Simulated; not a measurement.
# GaH− (doublet): one geometry, many settings at distance Ga1–H2 = 3.738 Å

What do other methods and options give for GaH− (doublet) at this geometry, and how long do they take?

Computed with an electronic-structure code, Gaussian basis. Level: the settings change from run to run.

13 further runs of the same task are left out: 11 that didn't finish, 2 set aside as unsound or not needed.

**1. The system**

The geometry derives from a PBE0/def2-TZVPD stationary point (not a proven minimum). One bond is set to the value named and the two fragments are kept rigid. No spin-orbit coupling is included. The filled d shell of Ga may be among the frozen orbitals whatever the setting's name suggests; the logs give the count.

2 atoms, charge -1, spin multiplicity 2.

Atoms are counted from 1 here; the program's logs count them from 0.

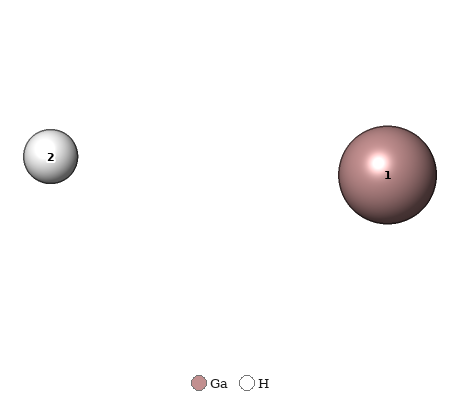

The geometry (gallium pink, hydrogen white); atoms are numbered from 1 in the order of the file.

**2. MP2 on UHF/pcseg-2**

in.yaml reads:

```yaml
crystal:
  periodic: [false, false, false]
  atoms:
    - {symbol: Ga, position_ang: [0.000000, 0.000000, 0.000000]}
    - {symbol: H, position_ang: [0.000000, 0.000000, 3.738000]}
basis:
  gaussian: {orbitals: pcseg-2}
total_charge: -1
magnetization: {spin_polarized: true, initial_magnetization: 1}
correlation: {method: mp2, electrons: outside_noble_gas}
accuracy: high
```

Started as:

```console
$ dft run in.yaml --threads 1 --pin off --events-out ev --progress --plain --max-ram 2393MiB
```

The log of the run:

```text
Functional definition: HF
  name "HF"
  cite "Fock, Z. Phys. 61, 126 (1930) doi:10.1007/BF01340294"
  parent pbe
  exchange = exact_x
  correlation = 0
641 factors; integrals over basis functions are off by at most 9.0e-9 eV
mean field evaluation 1: about -52346.2590 eV, gradient 8.4e0 eV
mean field evaluation 2: about -52346.2654 eV, gradient 8.3e0 eV
mean field evaluation 4: about -52347.3617 eV, gradient 1.3e0 eV
mean field evaluation 8: about -52347.4028 eV, gradient 1.1e-1 eV
mean field evaluation 16: about -52347.4210 eV, gradient 3.2e-1 eV
mean field evaluation 32: about -52347.1747 eV, gradient 4.2e0 eV
mean field evaluation 64: about -52347.3779 eV, gradient 1.0e-1 eV
mean field evaluation 96: about -52347.2276 eV, gradient 8.8e-1 eV
mean field evaluation 128: about -52346.0505 eV, gradient 3.2e-6 eV
mean field evaluation 160: about -52346.8380 eV, gradient 4.7e-1 eV
mean field evaluation 192: about -52346.1998 eV, gradient 9.7e-1 eV
mean field evaluation 224: about -52347.3453 eV, gradient 2.0e0 eV
mean field evaluation 256: about -52346.8035 eV, gradient 1.1e-2 eV
mean field evaluation 288: about -52347.4784 eV, gradient 8.4e-2 eV
mean field evaluation 320: about -52346.9379 eV, gradient 2.4e-1 eV
mean field evaluation 352: about -52347.0076 eV, gradient 2.5e0 eV
mean field evaluation 384: about -52347.4042 eV, gradient 8.7e-2 eV
mean field evaluation 416: about -52347.4787 eV, gradient 5.8e-6 eV
mean field -52347.47870897 eV, -1923.7343601591 hartree, gradient 9.9e-8 eV, S^2 1.351458; 23 other end points of the search recorded, 0 dependent functions left out
14 core orbitals not correlated: weight in the atoms' cores, before any rotation towards them, 1.000 or more for the frozen orbitals, at most 0.000 for the correlated occupied ones
reference -52347.47870897 eV, -1923.7343601591 hartree; 3, 2 occupied and 40, 41 virtual orbitals, 641 factors
second order -1.41080834 eV of doubles, -0.00000000 eV of singles
Total energy: -52348.88951731 eV, -1923.7862064093 hartree
```

Run time: 6.5 s. Hardware: 1 thread of Arm Neoverse V2, shared host.

From the report: ⟨S²⟩ of the determinant 1.351 (pure doublet: 0.75). The determinant is far from a pure spin state, so its energy mixes those of several spin states (harmless only where they are near-degenerate, as at dissociation).

**3. MRCISD+Q(relaxed)(1,5)/6-31G***

in.yaml reads:

```yaml
crystal:
  periodic: [false, false, false]
  atoms:
    - {symbol: Ga, position_ang: [0.000000, 0.000000, 0.000000]}
    - {symbol: H, position_ang: [0.000000, 0.000000, 3.738000]}
basis:
  gaussian: {orbitals: "6-31G*"}
total_charge: -1
magnetization: {spin_polarized: false, initial_magnetization: 1}
correlation: {method: fic_mrcisd_q_relaxed, electrons: outside_noble_gas, active_space: {window: {electrons: 1, orbitals: 5}}}
scf: {lower_state_search: full}
```

Same command.

The log of the run:

```text
Functional definition: HF
  name "HF"
  cite "Fock, Z. Phys. 61, 126 (1930) doi:10.1007/BF01340294"
  parent pbe
  exchange = exact_x
  correlation = 0
344 factors; integrals over basis functions are off by at most 2.5e-4 eV
mean field evaluation 1: about -52337.4096 eV, gradient 1.2e1 eV
mean field evaluation 2: about -52337.4137 eV, gradient 1.2e1 eV
mean field evaluation 4: about -52338.7537 eV, gradient 1.4e0 eV
mean field evaluation 8: about -52338.7730 eV, gradient 6.9e-2 eV
mean field evaluation 16: about -52337.6361 eV, gradient 3.7e0 eV
mean field evaluation 32: about -52338.0906 eV, gradient 2.9e-6 eV
mean field evaluation 64: about -52338.1304 eV, gradient 6.1e-5 eV
mean field evaluation 96: about -52337.9563 eV, gradient 5.0e-1 eV
mean field evaluation 128: about -52338.6701 eV, gradient 8.4e0 eV
mean field evaluation 160: about -52337.5261 eV, gradient 7.5e0 eV
mean field -52338.77304500 eV, -1923.4144329093 hartree, gradient 1.5e-6 eV, S^2 0.750000; 15 other end points of the search recorded, 0 dependent functions left out
reference -52338.77304500 eV, -1923.4144329093 hartree; 17, 16 occupied and 20, 21 virtual orbitals, 344 factors
state -52338.77304500 eV, -1923.4144329093 hartree
contracted CI cycle   1: correlation 0.00000000 eV, 0.0000000000 hartree, residual 7.03e0 eV
contracted CI cycle   2: correlation -1.72224691 eV, -0.0632914065 hartree, residual 1.77e0 eV
contracted CI cycle   3: correlation -1.92538131 eV, -0.0707564581 hartree, residual 1.15e0 eV
contracted CI cycle   4: correlation -1.98822429 eV, -0.0730658951 hartree, residual 6.07e-1 eV
contracted CI cycle   5: correlation -2.00760481 eV, -0.0737781161 hartree, residual 3.08e-1 eV
contracted CI cycle   6: correlation -2.01106976 eV, -0.0739054507 hartree, residual 1.14e-1 eV
contracted CI cycle   7: correlation -2.01156388 eV, -0.0739236091 hartree, residual 3.46e-2 eV
contracted CI cycle   8: correlation -2.01160967 eV, -0.0739252917 hartree, residual 1.59e-2 eV
contracted CI cycle   9: correlation -2.01162024 eV, -0.0739256802 hartree, residual 7.35e-3 eV
contracted CI cycle  10: correlation -2.01162212 eV, -0.0739257495 hartree, residual 2.58e-3 eV
contracted CI cycle  11: correlation -2.01162236 eV, -0.0739257582 hartree, residual 9.65e-4 eV
contracted CI cycle  12: correlation -2.01162239 eV, -0.0739257595 hartree, residual 3.64e-4 eV
contracted CI cycle  13: correlation -2.01162240 eV, -0.0739257596 hartree, residual 1.23e-4 eV
state -52338.77304500 eV, -1923.4144329093 hartree; corrected -52341.19433976 eV, -1923.5034138506 hartree
WARN: 4 active orbitals are nearly empty or full. The corrections depend on them more than the energy does, and are more stable in an active space without them
Total energy: -52341.19433976 eV, -1923.5034138506 hartree
```

It took 2.5 s on 1 thread of Arm Neoverse V2, shared host.

From the report: 2 determinants; active occupations 1.00, 0.00, 0.00, 0.00, 0.00. The report marks this result as in doubt.

**4. HF/def2-SVPD**

in.yaml reads:

```yaml
crystal:
  periodic: [false, false, false]
  atoms:
    - {symbol: Ga, position_ang: [0.000000, 0.000000, 0.000000]}
    - {symbol: H, position_ang: [0.000000, 0.000000, 3.738000]}
basis:
  gaussian: {orbitals: def2-SVPD}
total_charge: -1
magnetization: {spin_polarized: true, initial_magnetization: 1}
hamiltonian: {xc: hf}
output: {orbitals: {seedname: orbitals}}
```

The command is unchanged.

The log of the run:

```text
Functional definition: HF
  name "HF"
  cite "Fock, Z. Phys. 61, 126 (1930) doi:10.1007/BF01340294"
  parent pbe
  exchange = exact_x
  correlation = 0
440 factors; integrals over basis functions are off by at most 5.4e-4 eV
mean field evaluation 1: about -52338.9729 eV, gradient 8.9e0 eV
mean field evaluation 2: about -52338.9733 eV, gradient 8.8e0 eV
mean field evaluation 4: about -52340.0004 eV, gradient 1.2e0 eV
mean field evaluation 8: about -52340.0288 eV, gradient 1.1e-1 eV
mean field evaluation 16: about -52340.1317 eV, gradient 1.2e0 eV
mean field evaluation 32: about -52340.1903 eV, gradient 2.3e-1 eV
mean field evaluation 64: about -52338.8474 eV, gradient 7.2e0 eV
mean field evaluation 96: about -52340.0752 eV, gradient 3.8e-1 eV
mean field evaluation 128: about -52338.8284 eV, gradient 6.4e0 eV
mean field evaluation 160: about -52339.9370 eV, gradient 8.3e-1 eV
mean field evaluation 192: about -52339.0375 eV, gradient 1.6e-1 eV
mean field evaluation 224: about -52340.0299 eV, gradient 1.1e-1 eV
mean field evaluation 256: about -52339.4589 eV, gradient 5.4e-1 eV
mean field evaluation 288: about -52340.0237 eV, gradient 9.0e-6 eV
mean field evaluation 320: about -52338.1251 eV, gradient 7.6e0 eV
mean field evaluation 352: about -52339.6679 eV, gradient 5.1e-1 eV
mean field -52340.20195627 eV, -1923.4669444300 hartree, gradient 1.9e-5 eV, S^2 1.469606; 14 other end points of the search recorded, 0 dependent functions left out
reference -52340.20195627 eV, -1923.4669444300 hartree; 17, 16 occupied and 29, 30 virtual orbitals, 440 factors
Total energy: -52340.20195627 eV, -1923.4669444300 hartree
```

It took 2.8 s on 1 thread of Arm Neoverse V2, shared host.

From the report: ⟨S²⟩ of the determinant 1.470 (pure doublet: 0.75). The determinant is far from a pure spin state, so its energy mixes those of several spin states (harmless only where they are near-degenerate, as at dissociation).

(Part 1 of 2 ends here.)
